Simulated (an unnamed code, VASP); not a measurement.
# Cross-check of AlAs between VASP and the unnamed code, part 2 of 2

Aim: how closely do two programs agree when they are given the same cell, functional and k mesh?

VASP 6.6.1 and the unnamed code.

So far. Step 4 (Side by side): The walks stopped with 0.00 GPa left in the unnamed code and 0.00 GPa in VASP; each walk ends within a tolerance, so the volume difference is uncertain by about these residues over the bulk modulus, most in soft cells.

## Step 5: VASP: band structure, HSE06

Level of this step: HSE06; plane waves and PAW (As, Al) (VASP).

Levels along a path test the potential and the projectors away from the mesh points.

File INCAR:

```
SYSTEM = AlAs
PREC = Accurate
ENCUT = 350
EDIFF = 1E-06
NELM = 100
ISMEAR = 0
SIGMA = 0.03
LREAL = .FALSE.
ALGO = Normal
LHFCALC = .TRUE.
AEXX = 0.25
GGA = PE
HFSCREEN = 0.2
LASPH = .TRUE.
NBANDS = 10
PRECFOCK = Fast
LORBIT = 11
LWAVE = .FALSE.
LCHARG = .FALSE.
KPAR = 4
```

File POSCAR:

```
AlAs
1.0
    0.0000000000      2.8304000000      2.8304000000
    2.8304000000      0.0000000000      2.8304000000
    2.8304000000      2.8304000000      0.0000000000
As Al
1 1
Direct
    0.7500000000      0.7500000000      0.7500000000
    0.0000000000      0.0000000000      0.0000000000
```

File KPOINTS:

```
Automatic mesh
0
Gamma
5 5 5
0 0 0
```

File KPOINTS_OPT:

```
Line mode
10
Line-mode
Reciprocal
  0.00000000   0.00000000   0.00000000 GAMMA
  0.50000000   0.00000000   0.50000000 X

  0.50000000   0.00000000   0.50000000 X
  0.50000000   0.25000000   0.75000000 W

  0.50000000   0.25000000   0.75000000 W
  0.37500000   0.37500000   0.75000000 K

  0.37500000   0.37500000   0.75000000 K
  0.00000000   0.00000000   0.00000000 GAMMA

  0.00000000   0.00000000   0.00000000 GAMMA
  0.50000000   0.50000000   0.50000000 L

  0.50000000   0.50000000   0.50000000 L
  0.62500000   0.25000000   0.62500000 U

  0.62500000   0.25000000   0.62500000 U
  0.50000000   0.25000000   0.75000000 W

  0.50000000   0.25000000   0.75000000 W
  0.50000000   0.50000000   0.50000000 L

  0.50000000   0.50000000   0.50000000 L
  0.37500000   0.37500000   0.75000000 K

  0.62500000   0.25000000   0.62500000 U
  0.50000000   0.00000000   0.50000000 X
```

Potentials, in the order of the species: As and Al (PBE family, release 64).

Started as:

```bash
> mpirun -np 4 vasp_std
```

Numbers of over 12 decimals in the logs are rounded to 6 here.

The program printed:

```text
[banner, memory and clock lines left out]
running    4 mpi-ranks, on    1 nodes
[...]
LDA part: xc-table for (Slater+PW92), standard interpolation
 found WAVECAR, reading the header
 POSCAR, INCAR and KPOINTS ok, starting setup
[...]
reading WAVECAR
 the WAVECAR file was read successfully
 initial charge from wavefunction
 entering main loop
       N       E                     dE             d eps       ncg     rms          rms(c)
DAV:   1    -0.109693117302E+02   -0.10969E+02   -0.11457E+00   276   0.578E+00    0.959E+00
DAV:   3    -0.109733958003E+02    0.16042E-02   -0.63714E-04   218   0.159E-01    0.371E+00
DAV:   4    -0.109727917054E+02    0.60409E-03   -0.17626E-04   208   0.767E-02    0.216E+00
DAV:   5    -0.109725821650E+02    0.20954E-03   -0.65189E-05   214   0.462E-02    0.123E+00
DAV:   6    -0.109725108026E+02    0.71362E-04   -0.22733E-05   224   0.281E-02    0.701E-01
DAV:   7    -0.109724879861E+02    0.22816E-04   -0.77784E-06   220   0.168E-02    0.396E-01
DAV:   8    -0.109724812760E+02    0.67101E-05   -0.28092E-06   218   0.103E-02    0.224E-01
DAV:   9    -0.109724798910E+02    0.13850E-05   -0.99000E-07   180   0.635E-03    0.128E-01
DAV:  10    -0.109724796166E+02    0.27444E-06   -0.42857E-07   110   0.438E-03
   1 F= -.10972480E+02 E0= -.10972480E+02  d E =-.107192E-20
 Start KPOINTS_OPT (optional k-point list driver)
k-point batch [1-10\100]
       N       E                     dE             ncg
DAV:   1     0.157467098530E+03   -0.10981E+04      200
DAV:   2    -0.685473180407E+02   -0.22601E+03      270
DAV:   3    -0.848617364990E+02   -0.16314E+02      264
DAV:   4    -0.850107052001E+02   -0.14897E+00      248
DAV:   5    -0.850123101288E+02   -0.16049E-02      252
DAV:   6    -0.850123557774E+02   -0.45649E-04      252
DAV:   7    -0.850123577235E+02   -0.19461E-05      240
DAV:   8    -0.850123577966E+02   -0.73086E-07      180
[...]
k-point batch [91-100\100]
       N       E                     dE             ncg
DAV:   1     0.390604951855E+02   -0.23090E+04      200
DAV:   2    -0.154135526670E+03   -0.19320E+03      238
DAV:   3    -0.164870875273E+03   -0.10735E+02      292
DAV:   4    -0.164981781368E+03   -0.11091E+00      254
DAV:   5    -0.164982840416E+03   -0.10590E-02      282
DAV:   6    -0.164982867954E+03   -0.27538E-04      288
DAV:   7    -0.164982868453E+03   -0.49944E-06      272
```

Parts of OUTCAR (step 5):

```text
 POSITION                                       TOTAL-FORCE (eV/Angst)
 -----------------------------------------------------------------------------------
      4.24560      4.24560      4.24560        -0.000000     -0.000000     -0.000000
      0.00000      0.00000      0.00000         0.000000      0.000000      0.000000
 -----------------------------------------------------------------------------------
    total drift:                                0.000000      0.000002      0.000001

  FREE ENERGIE OF THE ION-ELECTRON SYSTEM (eV)
  ---------------------------------------------------
  free  energy   TOTEN  =       -10.9724796166 eV

  energy  without entropy=      -10.9724796166  energy(sigma->0) =      -10.97247962

[... 3 further parts left out ...]
[key lines of the parts left out:]
E-fermi :   3.6141
```

## Step 6: unnamed code: band structure, HSE06

The same cell, functional, mesh and smearing now go to the unnamed code, which takes its cutoff from its data sets.

File input.yaml:

```yaml
crystal:
  lattice:
    - [0.0, 2.8304, 2.8304]
    - [2.8304, 0.0, 2.8304]
    - [2.8304, 2.8304, 0.0]
  atoms:
    - { symbol: As, position: [0.75, 0.75, 0.75] }
    - { symbol: Al, position: [0.0, 0.0, 0.0] }
hamiltonian:
  xc: { exchange: pbe, correlation: pbe, exx: { coeff: 0.25, omega: 0.2 } }
  pseudopotentials: { kind: paw }
kpoints:
  mp_grid: { grid: [5, 5, 5] }
  band_path:
    path:
      - [0.0, 0.0, 0.0]
      - [0.5, 0.0, 0.5]
      - [0.5, 0.22222, 0.72222]
      - [0.40278, 0.34722, 0.75]
      - [0.125, 0.125, 0.25]
      - [0.27778, 0.27778, 0.27778]
      - [0.55556, 0.38889, 0.55556]
      - [0.58333, 0.25, 0.66667]
      - [0.5, 0.30556, 0.69444]
      - [0.48611, 0.48611, 0.52778]
      - [0.625, 0.25, 0.625]
      - [0.5, 0.0, 0.5]
    npoints: 1
scf:
  occupations: { method: gaussian, width: 0.03 }
  n_extra_bands: 7
output:
  forces: true
  stress: true
  eigenvalues: true
```

Started as:

```bash
> dft run input.yaml --threads 4 --pin off --max-ram 9216MiB --backend cpu --events-out ev --progress --plain --runs-dir out
```

The program printed:

```text
[...]
--- Band table (eV; the first three rows and the last of 10) ---
  k-point 0: bands = [... 5 lower, -7.1368, 5.9187, 5.9187, 5.9187, 8.8992, 11.0986, 11.0986, 11.0986, ... 3 higher]
  k-point 1: bands = [... 5 lower, -6.7103, 3.1279, 5.5440, 5.5440, 9.5551, 11.6746, 11.6746, 12.5874, ... 3 higher]
  k-point 2: bands = [... 5 lower, -5.7592, 0.2777, 5.0860, 5.0860, 8.9651, 11.5696, 11.5696, 14.6611, ... 3 higher]
  k-point 9: bands = [... 5 lower, -5.0846, 0.4584, 2.5284, 3.5299, 10.5996, 11.7421, 12.1321, 15.5051, ... 3 higher]
[key lines of the parts left out:]
Free energy (F): -5396.304181 eV
Fermi energy:    7.081550 eV
P = ⅓ Tr σ = 0.9446 GPa (9.446 kbar)
```

It took 26 s on 4 threads of Arm Neoverse V1, shared host; peak memory 0.84 GiB; 98 s of CPU time.

## Step 7: Differences

What differs besides the data sets and the points named for the pairs above, as far as they apply: exact exchange at q = 0 is treated differently, which shows on coarse meshes; VASP keeps PBE cores, the unnamed code makes them for the functional; the cutoff is 420 eV in the unnamed code and 350 eV in VASP; VASP takes a coarser grid for exact exchange (PRECFOCK = Fast). Total energies have different zeros and are not compared.

Both answers:

| quantity | unnamed code | VASP | difference |
| --- | --- | --- | --- |
| gap over the path points (eV) | 2.098 | 2.107 | -0.010 |

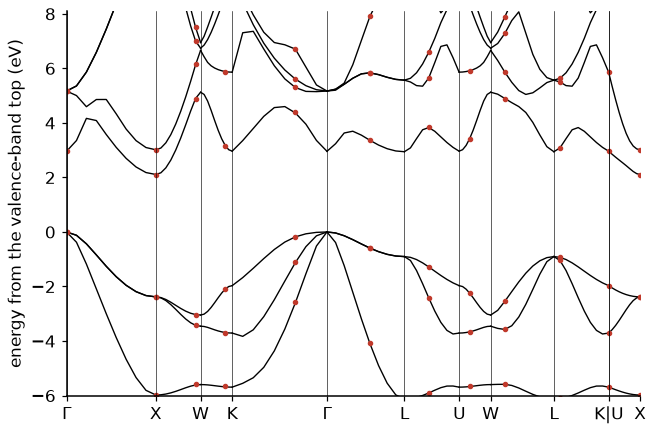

Bands from VASP (lines) and levels from the unnamed code (dots). Dots without a line are higher empty bands that the VASP plot leaves out.

Levels at points of the path, from each program's valence-band top (eV; 3 filled, then empty):

| k (reciprocal lattice) | unnamed code | VASP |
| --- | --- | --- |
| 0.000 0.000 0.000 | 0.00 0.00 0.00 2.98 5.18 5.18 | 0.00 0.00 0.00 2.96 5.17 5.17 |
| 0.500 0.000 0.500 | -5.96 -2.38 -2.38 2.10 3.01 11.66 | -5.98 -2.38 -2.38 2.11 3.01 11.68 |
| 0.500 0.222 0.722 | -5.59 -3.42 -3.03 4.89 6.14 7.00 | -5.61 -3.42 -3.03 4.90 6.14 7.00 |
| 0.403 0.347 0.750 | -5.66 -3.69 -2.10 3.17 5.88 8.68 | -5.68 -3.69 -2.10 3.17 5.88 8.68 |
| 0.125 0.125 0.250 | -2.59 -1.12 -0.18 4.38 5.30 5.62 | -2.60 -1.12 -0.18 4.36 5.30 5.61 |
| 0.278 0.278 0.278 | -4.09 -0.59 -0.59 3.38 5.84 5.84 | -4.10 -0.59 -0.59 3.36 5.83 5.83 |
| 0.556 0.389 0.556 | -5.89 -2.41 -1.28 3.83 5.65 6.58 | -5.91 -2.41 -1.28 3.83 5.64 6.59 |
| 0.583 0.250 0.667 | -5.65 -3.66 -2.24 3.41 5.91 8.31 | -5.67 -3.66 -2.24 3.42 5.91 8.31 |
| 0.500 0.306 0.694 | -5.57 -3.58 -2.55 4.89 5.87 7.28 | -5.59 -3.58 -2.55 4.90 5.87 7.27 |
| 0.486 0.486 0.528 | -6.10 -1.04 -0.93 3.10 5.50 5.63 | -6.11 -1.05 -0.93 3.08 5.50 5.64 |

Among the levels compared (up to four filled and three empty ones at each point), filled levels agree within 24 meV and empty ones within 23 meV.

## Step 8: Results

```
difference in volume (relaxation of cell and atoms, LDA)       : -0.45 %
difference in gap over the path points (band structure, HSE06) : -0.0097 eV
```

In words: The difference in volume is -0.45 % (relaxation of cell and atoms, LDA), within the 1.2 % picked in this series as the mark of a large difference, as far as the stopping tolerances let one tell. Differences of this kind measure data sets and numerical settings, not the functional's error against experiment.

[Lines on the potential files, build, host, timing and source positions are cut from VASP's logs without a mark.]

[Logs are printed without paths, hosts, clocks, repeated set-up lines and the standing remarks that a program may print on its own settings, such as how far it seeks lower states.]

[Hosts, paths, dates, database ids (printed as entryN), source tags and the programs' standing remarks are cut or masked in the printed files.]
